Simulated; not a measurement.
# HBrF (doublet): one geometry, many settings at distance Br1–H2 along a hydrogen transfer = 2.113 Å

What do other methods and options give for HBrF (doublet) at this geometry, and how long do they take?

The runs use an electronic-structure code, Gaussian basis; the settings change from run to run.

11 further runs of the same task are left out: 10 that didn't finish, 1 set aside as unsound or not needed.

### 1 What is computed

The geometry derives from fragments relaxed apart (PBE0/def2-TZVP) and kept rigid, so it is no stationary point. A hydrogen atom is moved between rigid fragments. No spin-orbit coupling is included. The filled d shell of Br may be among the frozen orbitals whatever the setting's name suggests; the logs give the count.

3 atoms, charge 0, spin multiplicity 2.

Atoms are counted from 1 here; the program's logs count them from 0.

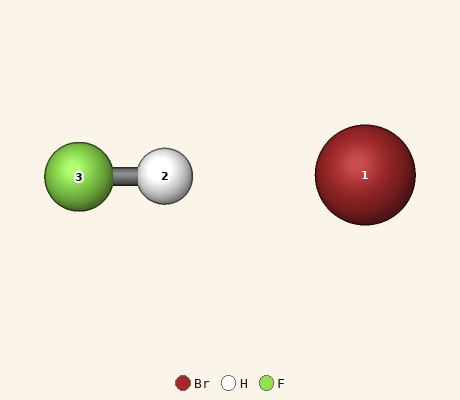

The structure; bromine red, hydrogen white, fluorine green; atoms are numbered from 1 in the order of the file.

### 2 MP2 on UHF/STO-3G

in.yaml reads:

```yaml
crystal:
  periodic: [false, false, false]
  atoms:
    - {symbol: Br, position_ang: [0.000000, 0.000000, -1.708667]}
    - {symbol: H, position_ang: [0.000000, 0.000000, 0.404333]}
    - {symbol: F, position_ang: [0.000000, 0.000000, 1.304333]}
basis:
  gaussian: {orbitals: STO-3G}
magnetization: {spin_polarized: true, initial_magnetization: 1}
correlation: {method: mp2, electrons: outside_noble_gas}
```

Command:

```sh
dft run in.yaml --threads 1 --pin off --events-out ev --progress --plain --max-ram 2393MiB
```

Standard output:

```text
Functional definition: HF
  name "HF"
  cite "Fock, Z. Phys. 61, 126 (1930) doi:10.1007/BF01340294"
  parent pbe
  exchange = exact_x
  correlation = 0
251 factors; integrals over basis functions are off by at most 2.8e-5 eV
mean field evaluation 1: about -71924.1446 eV, gradient 1.1e1 eV
mean field evaluation 2: about -71924.1644 eV, gradient 1.1e1 eV
mean field evaluation 4: about -71925.2169 eV, gradient 2.9e-1 eV
mean field evaluation 8: about -71925.2171 eV, gradient 3.0e-6 eV
mean field evaluation 16: about -71925.2171 eV, gradient 9.3e-6 eV
mean field evaluation 32: about -71925.2174 eV, gradient 1.3e-2 eV
mean field -71925.21707080 eV, -2643.2029746888 hartree, gradient 2.2e-6 eV, S^2 0.750140; 9 other end points of the search recorded, 0 dependent functions left out
15 core orbitals not correlated: weight in the atoms' cores, before any rotation towards them, 1.000 or more for the frozen orbitals, at most 0.000 for the correlated occupied ones
reference -71925.21707080 eV, -2643.2029746888 hartree; 8, 7 occupied and 1, 2 virtual orbitals, 251 factors
second order -0.41728103 eV of doubles, -0.00000000 eV of singles
Total energy: -71925.63435183 eV, -2643.2183094837 hartree
```

Run time: 1.1 s. Hardware: 1 thread of Intel Xeon Platinum 8259CL at 2.50GHz, shared host.

From the report: ⟨S²⟩ of the determinant 0.750 (pure doublet: 0.75).

### 3 CASCI(3,2)/6-31G

in.yaml reads:

```yaml
crystal:
  periodic: [false, false, false]
  atoms:
    - {symbol: Br, position_ang: [0.000000, 0.000000, -1.708667]}
    - {symbol: H, position_ang: [0.000000, 0.000000, 0.404333]}
    - {symbol: F, position_ang: [0.000000, 0.000000, 1.304333]}
basis:
  gaussian: {orbitals: 6-31G}
magnetization: {spin_polarized: false, initial_magnetization: 1}
correlation: {active_space: {window: {electrons: 3, orbitals: 2}, fixed_orbitals: true}}
accuracy: high
scf: {lower_state_search: off}
```

Launched as before.

Standard output:

```text
Functional definition: HF
  name "HF"
  cite "Fock, Z. Phys. 61, 126 (1930) doi:10.1007/BF01340294"
  parent pbe
  exchange = exact_x
  correlation = 0
these checks for a lower state are left out or cut short: stability, starts, cluster_reference, orbital_swaps, neighbouring_geometries, increment
580 factors; integrals over basis functions are off by at most 4.8e-9 eV
mean field evaluation 1: about -72708.0449 eV, gradient 2.4e1 eV
mean field evaluation 2: about -72708.0475 eV, gradient 2.4e1 eV
mean field evaluation 4: about -72709.2161 eV, gradient 1.4e0 eV
mean field evaluation 8: about -72709.2244 eV, gradient 2.8e-5 eV
mean field evaluation 16: about -72709.2244 eV, gradient 1.5e-8 eV
mean field -72709.22435412 eV, -2672.0147109314 hartree, gradient 1.5e-8 eV, S^2 0.750000; 0 other end points of the search recorded, 0 dependent functions left out
reference -72709.22435412 eV, -2672.0147109314 hartree; 23, 22 occupied and 17, 18 virtual orbitals, 580 factors
state -72709.22435412 eV, -2672.0147109314 hartree
Total energy: -72709.22435412 eV, -2672.0147109314 hartree
Checks for a lower state left out: stability, starts, cluster_reference, orbital_swaps, neighbouring_geometries, increment
```

Wall time 0.9 s (1 thread of Intel Xeon Platinum 8259CL at 2.50GHz, shared host).

From the report: 1 determinant; active occupations 2.00, 1.00. With so small a space the active step adds no correlation: the energy is the mean field's.

### 4 HF/cc-pVDZ

in.yaml reads:

```yaml
crystal:
  periodic: [false, false, false]
  atoms:
    - {symbol: Br, position_ang: [0.000000, 0.000000, -1.708667]}
    - {symbol: H, position_ang: [0.000000, 0.000000, 0.404333]}
    - {symbol: F, position_ang: [0.000000, 0.000000, 1.304333]}
basis:
  gaussian: {orbitals: cc-pVDZ}
magnetization: {spin_polarized: true, initial_magnetization: 1}
hamiltonian: {xc: hf}
accuracy: high
output: {forces: true, orbitals: {seedname: orbitals}}
```

Same command.

Standard output:

```text
Functional definition: HF
  name "HF"
  cite "Fock, Z. Phys. 61, 126 (1930) doi:10.1007/BF01340294"
  parent pbe
  exchange = exact_x
  correlation = 0
799 factors; integrals over basis functions are off by at most 4.6e-9 eV
mean field evaluation 1: about -72717.9833 eV, gradient 1.8e1 eV
mean field evaluation 2: about -72717.9970 eV, gradient 1.8e1 eV
mean field evaluation 4: about -72719.2322 eV, gradient 1.3e0 eV
mean field evaluation 8: about -72719.2486 eV, gradient 2.2e-4 eV
mean field evaluation 16: about -72719.2487 eV, gradient 8.5e-9 eV
mean field evaluation 32: about -72718.9699 eV, gradient 3.9e-1 eV
mean field evaluation 64: about -72718.9905 eV, gradient 5.8e-1 eV
mean field -72719.24865268 eV, -2672.3830971088 hartree, gradient 9.0e-9 eV, S^2 0.755848; 4 other end points of the search recorded, 0 dependent functions left out
the calculation of the forces begins
reference -72719.24865268 eV, -2672.3830971088 hartree; 23, 22 occupied and 23, 24 virtual orbitals, 799 factors
Total energy: -72719.24865268 eV, -2672.3830971088 hartree
Atom 0 at     0.000000     0.000000    -1.708667 Å, force     0.000000     0.000000    -0.880618 eV/Å
Atom 1 at     0.000000     0.000000     0.404333 Å, force    -0.000000     0.000000     0.138386 eV/Å
Atom 2 at     0.000000     0.000000     1.304333 Å, force     0.000000    -0.000000     0.742231 eV/Å
Dipole moment:    -0.000000     0.000000    -0.531563 e Å
```

Run time: 4.1 s. Hardware: 1 thread of Intel Xeon Platinum 8259CL at 2.50GHz, shared host.

From the report: ⟨S²⟩ of the determinant 0.756 (pure doublet: 0.75).

### 5 CCSDT(Q)/B on UHF/STO-3G

in.yaml: that of step 4 with these lines changed.

```diff
@@ -7,6 +7,6 @@
 basis:
-  gaussian: {orbitals: cc-pVDZ}
+  gaussian: {orbitals: STO-3G}
 magnetization: {spin_polarized: true, initial_magnetization: 1}
-hamiltonian: {xc: hf}
-accuracy: high
-output: {forces: true, orbitals: {seedname: orbitals}}
+hamiltonian: {pseudopotentials: {relativity: none}}
+correlation: {method: ccsdt_q_b, electrons: valence}
+output: {forces: true}
```

Same command.

Standard output:

```text
Functional definition: HF
  name "HF"
  cite "Fock, Z. Phys. 61, 126 (1930) doi:10.1007/BF01340294"
  parent pbe
  exchange = exact_x
  correlation = 0
283 factors; integrals over basis functions are off by at most 8.2e-8 eV
mean field evaluation 1: about -71924.1441 eV, gradient 1.1e1 eV
mean field evaluation 2: about -71924.1643 eV, gradient 1.1e1 eV
mean field evaluation 4: about -71925.2169 eV, gradient 2.9e-1 eV
mean field evaluation 8: about -71925.2171 eV, gradient 3.1e-6 eV
mean field evaluation 16: about -71925.2118 eV, gradient 9.0e-1 eV
mean field evaluation 32: about -71925.2004 eV, gradient 8.6e-1 eV
mean field evaluation 64: about -71925.0596 eV, gradient 1.5e-3 eV
mean field -71925.21713440 eV, -2643.2029770258 hartree, gradient 2.3e-6 eV, S^2 0.750140; 8 other end points of the search recorded, 0 dependent functions left out
determinant -71925.21713440 eV, -2643.2029770258 hartree, with singles and doubles -71925.82027490 eV, -2643.2251420304 hartree
determinant -71925.05964580 eV, -2643.1971894269 hartree, with singles and doubles -71925.72807152 eV, -2643.2217536189 hartree
determinant -71925.21713440 eV, -2643.2029770258 hartree, with singles and doubles -71925.82026809 eV, -2643.2251417802 hartree
determinant -71925.05964580 eV, -2643.1971894269 hartree, with singles and doubles -71925.72807057 eV, -2643.2217535838 hartree
10 core orbitals not correlated: weight in the atoms' cores, before any rotation towards them, 1.000 or more for the frozen orbitals, at most 0.000 for the correlated occupied ones
reference -71925.21713440 eV, -2643.2029770258 hartree; 13, 12 occupied and 1, 2 virtual orbitals, 283 factors
second order -0.41732951 eV of doubles, -0.00000000 eV of singles
cycle   1  -0.53827700 eV  change   -1.2e-1 eV  update   2.4e-2
cycle   2  -0.60323641 eV  change   -6.5e-2 eV  update   9.2e-3
cycle   3  -0.60322555 eV  change    1.1e-5 eV  update   8.6e-4
cycle   4  -0.60316493 eV  change    6.1e-5 eV  update   3.4e-4
cycle   5  -0.60319014 eV  change   -2.5e-5 eV  update   2.1e-4
cycle   6  -0.60318326 eV  change    6.9e-6 eV  update   1.1e-4
cycle   7  -0.60318949 eV  change   -6.2e-6 eV  update   2.0e-5
cycle   8  -0.60318946 eV  change    3.4e-8 eV  update   1.1e-5
cycle   9  -0.60318806 eV  change    1.4e-6 eV  update   3.8e-6
cycle  10  -0.60318836 eV  change   -3.0e-7 eV  update   9.1e-7
cycle  11  -0.60318840 eV  change   -4.3e-8 eV  update   3.0e-7
cycle  12  -0.60318842 eV  change   -1.4e-8 eV  update   8.0e-8
perturbative correction 0.00000000 eV, 0.0000000000 hartree
the calculation of the forces begins
Total energy: -71925.82032281 eV, -2643.2251437913 hartree
Atom 0 at     0.000000     0.000000    -1.708667 Å, force    -0.000000     0.000000    -1.042874 eV/Å
Atom 1 at     0.000000     0.000000     0.404333 Å, force     0.000000    -0.000000    -5.505668 eV/Å
Atom 2 at     0.000000     0.000000     1.304333 Å, force    -0.000000     0.000000     6.548542 eV/Å
Dipole moment:     0.000000    -0.000000    -0.378425 e Å
```

Run time: 8 s. Hardware: 1 thread of Intel Xeon Platinum 8259CL at 2.50GHz, shared host; peak memory 0.35 GiB.

From the report: ⟨S²⟩ of the determinant 0.750 (pure doublet: 0.75); correlation -0.6032 eV; T1 0.002; largest double amplitude 0.08.

### 6 CCSD(T) on ROHF/STO-3G

in.yaml reads:

```yaml
crystal:
  periodic: [false, false, false]
  atoms:
    - {symbol: Br, position_ang: [0.000000, 0.000000, -1.708667]}
    - {symbol: H, position_ang: [0.000000, 0.000000, 0.404333]}
    - {symbol: F, position_ang: [0.000000, 0.000000, 1.304333]}
basis:
  gaussian: {orbitals: STO-3G}
magnetization: {spin_polarized: false, initial_magnetization: 1}
correlation: {method: ccsd_t, electrons: all}
scf: {lower_state_search: off}
output: {forces: true}
```

Same command.

Standard output:

```text
Functional definition: HF
  name "HF"
  cite "Fock, Z. Phys. 61, 126 (1930) doi:10.1007/BF01340294"
  parent pbe
  exchange = exact_x
  correlation = 0
these checks for a lower state are left out or cut short: starts, cluster_reference, orbital_swaps, neighbouring_geometries, increment
251 factors; integrals over basis functions are off by at most 2.8e-5 eV
mean field evaluation 1: about -71924.1439 eV, gradient 1.6e1 eV
mean field evaluation 2: about -71924.1636 eV, gradient 1.6e1 eV
mean field evaluation 4: about -71925.2161 eV, gradient 3.0e-1 eV
mean field evaluation 8: about -71925.2152 eV, gradient 2.9e-4 eV
mean field -71925.21517192 eV, -2643.2029049061 hartree, gradient 8.3e-7 eV, S^2 0.750000; 0 other end points of the search recorded, 0 dependent functions left out
reference -71925.21517192 eV, -2643.2029049061 hartree; 23, 22 occupied and 1, 2 virtual orbitals, 251 factors
second order -0.41854241 eV of doubles, -0.00143244 eV of singles
cycle   1  -0.54090199 eV  change   -1.2e-1 eV  update   2.4e-2
cycle   2  -0.60579539 eV  change   -6.5e-2 eV  update   9.2e-3
cycle   3  -0.60577568 eV  change    2.0e-5 eV  update   8.5e-4
cycle   4  -0.60572985 eV  change    4.6e-5 eV  update   3.3e-4
cycle   5  -0.60574769 eV  change   -1.8e-5 eV  update   1.9e-4
cycle   6  -0.60573743 eV  change    1.0e-5 eV  update   9.2e-5
cycle   7  -0.60574236 eV  change   -4.9e-6 eV  update   1.7e-5
cycle   8  -0.60574374 eV  change   -1.4e-6 eV  update   9.0e-6
cycle   9  -0.60574229 eV  change    1.4e-6 eV  update   4.0e-6
cycle  10  -0.60574243 eV  change   -1.4e-7 eV  update   7.1e-7
cycle  11  -0.60574244 eV  change   -2.8e-9 eV  update   1.8e-7
cycle  12  -0.60574245 eV  change   -1.8e-8 eV  update   4.6e-8
perturbative correction -0.00003330 eV, -0.0000012236 hartree
the calculation of the forces begins
Total energy: -71925.82094767 eV, -2643.2251667543 hartree
Atom 0 at     0.000000     0.000000    -1.708667 Å, force     0.000000    -0.000000    -1.042899 eV/Å
Atom 1 at     0.000000     0.000000     0.404333 Å, force     0.000000     0.000000    -5.505476 eV/Å
Atom 2 at     0.000000     0.000000     1.304333 Å, force     0.000000    -0.000000     6.548376 eV/Å
Dipole moment:    -0.000000    -0.000000    -0.378420 e Å
Checks for a lower state left out: starts, cluster_reference, orbital_swaps, neighbouring_geometries, increment
```

Wall time 4.1 s (1 thread of Intel Xeon Platinum 8259CL at 2.50GHz, shared host).

From the report: correlation -0.6058 eV; T1 0.002; largest double amplitude 0.08.

### 7 CCSD on ROHF/cc-pVDZ

in.yaml: that of step 6 with these lines changed.

```diff
@@ -7,6 +7,4 @@
 basis:
-  gaussian: {orbitals: STO-3G}
+  gaussian: {orbitals: cc-pVDZ}
 magnetization: {spin_polarized: false, initial_magnetization: 1}
-correlation: {method: ccsd_t, electrons: all}
-scf: {lower_state_search: off}
-output: {forces: true}
+correlation: {method: ccsd, electrons: outside_noble_gas}
```

The command is unchanged.

Standard output:

```text
Functional definition: HF
  name "HF"
  cite "Fock, Z. Phys. 61, 126 (1930) doi:10.1007/BF01340294"
  parent pbe
  exchange = exact_x
  correlation = 0
488 factors; integrals over basis functions are off by at most 1.3e-3 eV
mean field evaluation 1: about -72717.9843 eV, gradient 2.5e1 eV
mean field evaluation 2: about -72717.9880 eV, gradient 2.5e1 eV
mean field evaluation 4: about -72719.1422 eV, gradient 1.4e0 eV
mean field evaluation 8: about -72719.1525 eV, gradient 3.1e-5 eV
mean field evaluation 16: about -72719.1389 eV, gradient 1.4e0 eV
mean field evaluation 32: about -72718.8716 eV, gradient 2.6e-1 eV
mean field evaluation 64: about -72719.1284 eV, gradient 6.5e-1 eV
mean field evaluation 96: about -72719.1525 eV, gradient 5.0e-2 eV
mean field evaluation 128: about -72718.8715 eV, gradient 3.5e-1 eV
mean field -72719.15248423 eV, -2672.3795629834 hartree, gradient 1.2e-6 eV, S^2 0.750000; 9 other end points of the search recorded, 0 dependent functions left out
mean field evaluation 160: about -72719.2486 eV, gradient 2.5e-4 eV
mean field evaluation 192: about -72719.2036 eV, gradient 1.1e0 eV
determinant -72719.15248423 eV, -2672.3795629834 hartree, with singles and doubles -72727.81942716 eV, -2672.6980672614 hartree
determinant -72718.87189058 eV, -2672.3692513571 hartree, with singles and doubles -72727.57851231 eV, -2672.6892138043 hartree
determinant -72719.15248423 eV, -2672.3795629834 hartree, with singles and doubles -72727.81941227 eV, -2672.6980667144 hartree
determinant -72718.87189058 eV, -2672.3692513571 hartree, with singles and doubles -72727.57842416 eV, -2672.6892105647 hartree
15 core orbitals not correlated: weight in the atoms' cores, before any rotation towards them, 1.000 or more for the frozen orbitals, at most 0.000 for the correlated occupied ones
reference -72719.15248423 eV, -2672.3795629834 hartree; 8, 7 occupied and 23, 24 virtual orbitals, 488 factors
second order -8.10462061 eV of doubles, -0.06543797 eV of singles
cycle   1  -8.66692604 eV  change    2.0e-6 eV  update   6.3e-7
Total energy: -72727.81941026 eV, -2672.6980666406 hartree
```

Run time: 7 s. Hardware: 1 thread of Intel Xeon Platinum 8259CL at 2.50GHz, shared host.

From the report: correlation -8.6669 eV; T1 0.009; largest double amplitude 0.04.

### 8 BCCD/cc-pVDZ

in.yaml: that of step 7 with these lines changed.

```diff
@@ -9,2 +9,4 @@
 magnetization: {spin_polarized: false, initial_magnetization: 1}
-correlation: {method: ccsd, electrons: outside_noble_gas}
+hamiltonian: {xc: {name: PBE0}}
+correlation: {method: bccd, electrons: outside_noble_gas}
+scf: {omitted_lower_state_checks: [cluster_reference]}
```

The command is unchanged.

Standard output:

```text
Functional definition: PBE0
  name "PBE0"
  cite "Adamo & Barone, J. Chem. Phys. 110, 6158 (1999) doi:10.1063/1.478522"
  cite "Perdew, Burke & Ernzerhof, Phys. Rev. Lett. 77, 3865 (1996) doi:10.1103/PhysRevLett.77.3865"
  parent pbe
  parameter a = 0.25
  parameter kappa = 0.804
  parameter beta = 0.06672455060314922
  exchange = (1 - a)*pbe_x(kappa = kappa, mu = beta*pi^2/3) + a*exact_x
  correlation = pbe_c(beta = beta)
these checks for a lower state are left out or cut short: cluster_reference
488 factors; integrals over basis functions are off by at most 1.3e-3 eV
mean field evaluation 1: about -72765.2174 eV, gradient 3.0e1 eV
mean field evaluation 2: about -72765.2421 eV, gradient 3.0e1 eV
mean field evaluation 4: about -72766.1006 eV, gradient 1.6e1 eV
mean field evaluation 8: about -72766.6435 eV, gradient 9.5e-2 eV
mean field evaluation 16: about -72766.6464 eV, gradient 1.7e-4 eV
mean field evaluation 32: about -72759.2135 eV, gradient 2.4e1 eV
mean field -72766.64641758 eV, -2674.1249328417 hartree, gradient 3.9e-6 eV, S^2 0.750000; 2 other end points of the search recorded, 0 dependent functions left out
15 core orbitals not correlated: weight in the atoms' cores, before any rotation towards them, 1.000 or more for the frozen orbitals, at most 0.000 for the correlated occupied ones
reference -72718.94911077 eV, -2672.3720891468 hartree; 8, 7 occupied and 23, 24 virtual orbitals, 488 factors
second order -8.19709663 eV of doubles, -0.16382625 eV of singles
cycle   1  -8.62262710 eV  change   -2.6e-1 eV  update   4.4e-2
cycle   2  -8.72969658 eV  change   -1.1e-1 eV  update   1.7e-2
cycle   3  -8.77356787 eV  change   -4.4e-2 eV  update   5.3e-3
cycle   4  -8.77556031 eV  change   -2.0e-3 eV  update   2.7e-3
cycle   5  -8.77538608 eV  change    1.7e-4 eV  update   1.3e-3
cycle   6  -8.77527286 eV  change    1.1e-4 eV  update   8.0e-4
cycle   7  -8.77519559 eV  change    7.7e-5 eV  update   1.9e-4
cycle   8  -8.77521708 eV  change   -2.1e-5 eV  update   5.3e-5
cycle   9  -8.77521848 eV  change   -1.4e-6 eV  update   1.3e-5
Total energy: -72727.72432925 eV, -2672.6945724779 hartree
Checks for a lower state left out: cluster_reference
```

Run time: 4.2 s. Hardware: 1 thread of Intel Xeon Platinum 8259CL at 2.50GHz, shared host.

From the report: correlation -8.7752 eV; largest double amplitude 0.04.

### 9 The runs in one table

Where basis and cores are those of an earlier UCCSDT(Q)/cc-pVDZ run (-72727.9304 eV), and the state is the same kind, the miss against it is given.

| level | correlated | functions | energy (eV) | from UCCSDT(Q) (meV) | time |
| --- | --- | --- | --- | --- | --- |
| MP2 on UHF/STO-3G | outside noble gas | 24 | -71925.6344 |  | 1.1 s |
| CASCI(3,2)/6-31G |  | 40 | -72709.2244 |  | 0.9 s |
| HF/cc-pVDZ |  | 46 | -72719.2487 | 8681.8 | 4.1 s |
| CCSDT(Q)/B on UHF/STO-3G | valence | 24 | -71925.8203 |  | 8 s |
| CCSD(T) on ROHF/STO-3G | all | 24 | -71925.8209 |  | 4.1 s |
| CCSD on ROHF/cc-pVDZ | outside noble gas | 46 | -72727.8194 | 111.0 | 7 s |
| BCCD/cc-pVDZ (on PBE0 orbitals) | outside noble gas | 46 | -72727.7243 | 206.1 | 4.2 s |

### 10 Outcome

| quantity | value |
| --- | --- |
| runs | 7 |
| quickest | CASCI(3,2)/6-31G, 0.9 s |
| slowest | CCSDT(Q)/B on UHF/STO-3G, 8 s |

What this shows: Total energies in different bases, with other cores or another treatment of relativity can't be set against each other. CCSDT(Q)/B on UHF/STO-3G took 9 times as long as CASCI(3,2)/6-31G; the jobs differ in more than the method. Among the correlated runs with a miss given, it spans +111 to +206 meV. Hartree-Fock, CASSCF and CASCI lack dynamic correlation by design. Cores frozen from Kohn-Sham orbitals shift the total energy.
